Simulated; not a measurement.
**Single-point calculation, with input and output: Mo (charge −6)**

The run: single-point calculation of Mo (1 atom in the cell, total charge −6). Method and program: DFT, PBE, plane waves, PAW, no spin polarisation.

The structure was made by swapping elements on the sites of another compound; it need not be a known phase. Some settings of this run were made unusual or wrong on purpose.

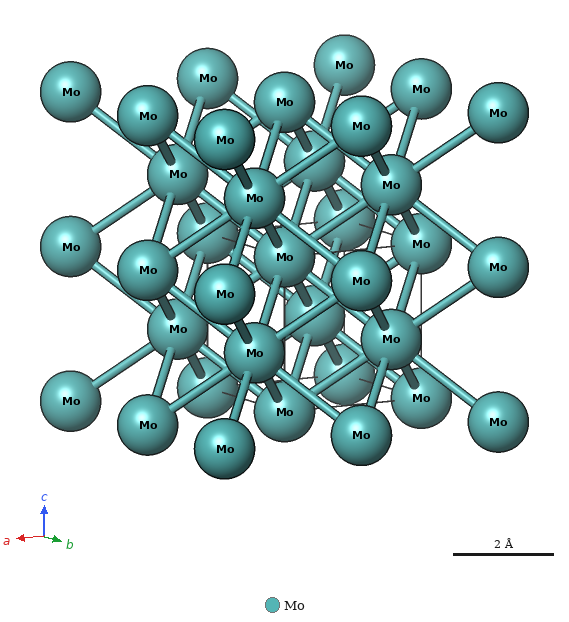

The structure as given in the input (ball-and-stick view of the cell 2 times as large as that of the calculation, set on its symmetry axes, repeated 2 × 2 × 2, seen at an oblique angle). Near neighbours in the crystal (not all of them lie inside the picture): Mo has 8 Mo at 2.74 Å.

**Input**
```yaml
crystal:
  lattice:
    - [-1.580232921, 1.580232921, 1.580232921]
    - [1.580232921, -1.580232921, 1.580232921]
    - [1.580232921, 1.580232921, -1.580232921]
  atoms:
    - { symbol: Mo, position: [0.0, 0.0, 0.0] }
basis:
  ecutwfc: 420
kpoints:
  mp_grid: { grid: [18, 18, 18] }
hamiltonian:
  xc: pbe
scf:
  occupations: { method: gaussian, width: 0.1 }
  max_iter: 100
output:
  forces: true
  eigenvalues: true
  stress: true
total_charge: -6
```

Run as:
```bash
dft run input.yaml --threads 1 --pin off --max-ram 2560MiB --backend cpu --events-out ev --progress --plain --runs-dir out
```

**Output**
```
Engine: dft, aarch64-unknown-linux-gnu
Pseudopotentials: kind: paw
Pseudopotential: Mo, paw, valence charge 14, recommended cutoff 420 eV (normal), Mo.paw
Functional definition: PBE
  parameter kappa = 0.804
  parameter beta = 0.06672455060314922
  exchange = pbe_x(kappa = kappa, mu = beta*pi^2/3)
  correlation = pbe_c(beta = beta)
Crystal: 1 atoms, lattice volume = 15.784 Å³
Basis set: ecut = 420 eV, 321 PW (Γ), exchange–correlation on 40×40×40 points (8 copies of the dense FFT grid, shifted against one another)
Bands: 14, of which v1, the nominal top of the filled ones, is band 10 counted from 1 (9 counted from 0)
Symmetry: 48 space group operations
Space group: Im-3m (ITA 229), of the structure as read, at distance tolerance 2.5e-5 Å
k-points: 195 of 5832
Non-local potential: Mo, projectors of the file, l = 0: 3, l = 1: 2, l = 2: 2, l = 3: 1
PAW form: soft (Blöchl's): semilocal exchange-correlation on the pseudo side does not see the compensation charge
PAW one-centre angular grid: Mo, 590 points (default); XC on 64 Gauss nodes
Initial density: superposition of atomic densities (neutral atoms scaled as one to the charged cell's electrons: chi_scale 0, normalization atom), corrected by the library's trained network
Initial wavefunctions: pseudopotential atomic-orbital guess
Functional: x = pbe(κ = 0.804, μ = 0.2195149727645171), c = pbe(β = 0.06672455060314922)
SCF iter   1: F=—  HF=-4868.285901 eV  |F-HF|=—  |Δ(HF+E_count)|=         —  Δρ=9.88e-1  dr2=1.52e2  ethr=1.77e-3  ⟨swp⟩=4.2  Hψ=12644  notcnv=0
preconditioner: auto → Kerker (q_TF=auto, 2.838 Å⁻¹)  [metal: Δε(μ)=0.030 eV  Ē_g=22.558 eV  σ=0.100 eV  W_gap=0.17  n_scr=12 (ndim 8)  ℏωp=39.7 eV  f_vac=0.000  D(μ)=0.75/eV (n_scr^D=12)]
SCF iter   2: F=—  HF=-4817.873728 eV  |F-HF|=—  |Δ(HF+E_count)|=    5.04e1  Δρ=4.25e-1  dr2=2.82e1  ethr=1.77e-3  ⟨swp⟩=4.0  Hψ=10422  notcnv=0  defer=34
SCF iter   3: F=—  HF=-4809.705500 eV  |F-HF|=—  |Δ(HF+E_count)|=    8.17e0  Δρ=6.28e-2  dr2=5.96e-1  ethr=1.77e-3  ⟨swp⟩=4.5  Hψ=10163  notcnv=0  defer=28
SCF iter   4: F=—  HF=-4809.895074 eV  |F-HF|=—  |Δ(HF+E_count)|=   1.90e-1  Δρ=3.57e-2  dr2=1.84e-1  ethr=1.77e-3  ⟨swp⟩=3.1  Hψ=7179  notcnv=0  defer=3
SCF iter   5: F=—  HF=-4809.837755 eV  |F-HF|=—  |Δ(HF+E_count)|=   5.73e-2  Δρ=1.13e-2  dr2=1.76e-2  ethr=9.18e-4  ⟨swp⟩=2.8  Hψ=5450  notcnv=0
SCF iter   6: F=—  HF=-4809.831978 eV  |F-HF|=—  |Δ(HF+E_count)|=   5.78e-3  Δρ=2.40e-3  dr2=7.64e-4  ethr=8.80e-5  ⟨swp⟩=2.8  Hψ=4749  notcnv=0
SCF iter   7: F=—  HF=-4809.831725 eV  |F-HF|=—  |Δ(HF+E_count)|=   2.53e-4  Δρ=2.99e-4  dr2=1.20e-5  ethr=3.82e-6  ⟨swp⟩=2.7  Hψ=4485  notcnv=0
SCF iter   8: F=—  HF=-4809.831721 eV  |F-HF|=—  |Δ(HF+E_count)|=   3.49e-6  Δρ=1.37e-5  dr2=2.35e-8  ethr=5.00e-10  ⟨swp⟩=5.0  Hψ=18227  notcnv=0
SCF iter   9: F=-4809.831721 eV  HF=-4809.831721 eV  |F-HF|=4.37e-11  |Δ(HF+E_count)|=   7.87e-9  Δρ=9.45e-7  dr2=8.23e-11  ethr=1.18e-10  ⟨swp⟩=1.5  Hψ=8451  notcnv=0
SCF 1 converged in 9 iterations: F = -4809.831721 eV  dr2 = 8.23e-11
  greatest PAW one-centre occupation: 1.024 electrons in one spin orbital (limit 2), on the Mo atom at site 0 (counted from 0), in its partial waves of l = 1
```

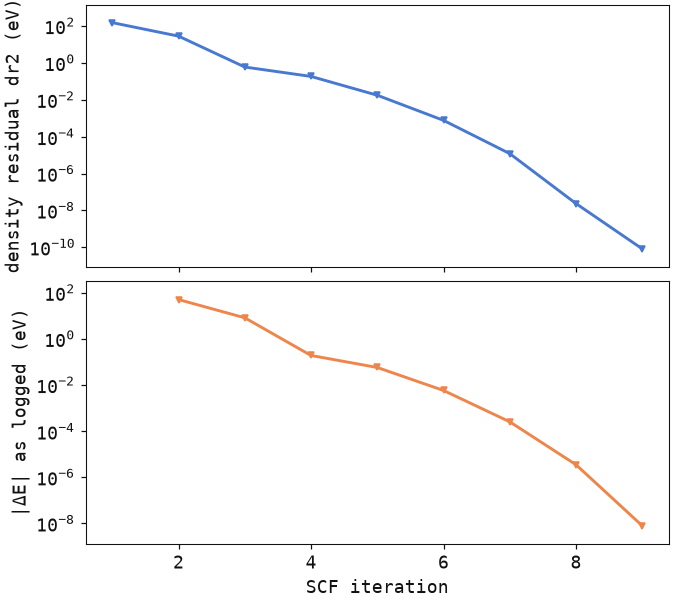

Convergence of the self-consistent field: density residual dr2 and size of the energy change against the SCF iteration. The residual falls at every step.

```
SCF converged after 9 iterations
Free energy (F): -4809.831721 eV
Harris-Foulkes:  -4809.831721 eV  (|F-HF|=4.37e-11)
Internal energy: -4809.829147 eV  (E = F + TS)
E sigma→0 (E₀):  -4809.830434 eV
Entropy (-TS):   -0.002575 eV (-2.575 meV/atom)
Fermi energy:    29.825201 eV
--- Per-component energies (eV) ---
  E_band       = 114.270446
  E_kinetic    = 632.749237
  E_local      = -838.057491  (includes V_loc(G=0)·N_el)
  E_nonlocal   = 192.953617
  E_hartree    = 320.675924
  E_xc         = -263.788001
  E_vxc        = -334.576871  (∫ρ·V_xc dr)
  E_paw        = -3229.424882  (= ΣΔE_a)
  E_vpaw       = -180.150205  (= ΣTr[D̂ρ^β])
  E_aug_tail   = 0.000056  (compensation charges beyond the density's cutoff)
  E_ewald      = -1624.937608
  E_smearing   = -0.002575  (= −TS)
  E_closure    = -0.000000  (closes the sum)
  E_deformation_potential = -171.115110  (in the stress; not in F)
  Σ components = -4809.831721   (vs F -4809.831721, Δ=0.00e0)
--- Forces (eV/Å), atoms counted from 1 ---
  atom   1  Mo    -0.00000000     0.00000000     0.00000000
  max |Σ_I F_I| component: 6.57e-32 eV/Å
--- Stress (GPa, compression-positive) ---
      -77.879393      -0.000000       0.000000
        0.000000     -77.879393      -0.000000
        0.000000       0.000000     -77.879393
  P = ⅓ Tr σ = -77.8794 GPa (-778.794 kbar)
--- Band table (eV; the first three rows and the last of 195) ---
  k-point 0: bands = ["-36.2621", "-9.4389", "-9.4389", "-9.4389", "10.3563", "20.0516", "20.0516", "20.0516", "23.1926", "23.1926", "31.7415", "31.7415", "31.7415", "44.5258"]
  k-point 1: bands = ["-36.2506", "-9.5135", "-9.4592", "-9.4401", "10.5146", "19.9200", "19.9905", "20.2033", "22.9618", "23.1789", "31.9136", "32.0341", "32.2682", "43.2714"]
  k-point 2: bands = ["-36.2173", "-9.7244", "-9.5174", "-9.4435", "10.9671", "19.5665", "19.7366", "20.6532", "22.5617", "23.1562", "32.3682", "32.8691", "33.5772", "41.3316"]
  k-point 194: bands = ["-35.6051", "-10.8463", "-10.8463", "-10.8463", "13.6053", "13.6053", "27.0024", "27.0024", "27.0024", "27.3447", "27.3447", "27.3447", "37.7899", "41.6475"]
```

**Outcome**

| quantity | value |
| --- | --- |
| outcome | converged |
| space group (tolerance 0.01 Å) | Im-3m (229) |
| electrons treated | 20 |
| free energy | −4809.8317 eV |
| Fermi energy | 29.825 eV |
| gap on the k-point mesh | none (metallic) |
| pressure | −77.88 GPa |
| largest force (length of the vector) | under 0.001 eV/Å |
| hardware | 1 thread of Arm Neoverse V1, 24 GiB of memory available, shared host |
| wall time | 3.8 s |
| peak memory | 0.29 GiB |

A setting was made wrong on purpose: a charge that the system can't hold (`total_charge`). The cell cannot bind or give up so many electrons; the background charge dominates. The run converged all the same; its numbers are those of the faulty input and shouldn't be used.
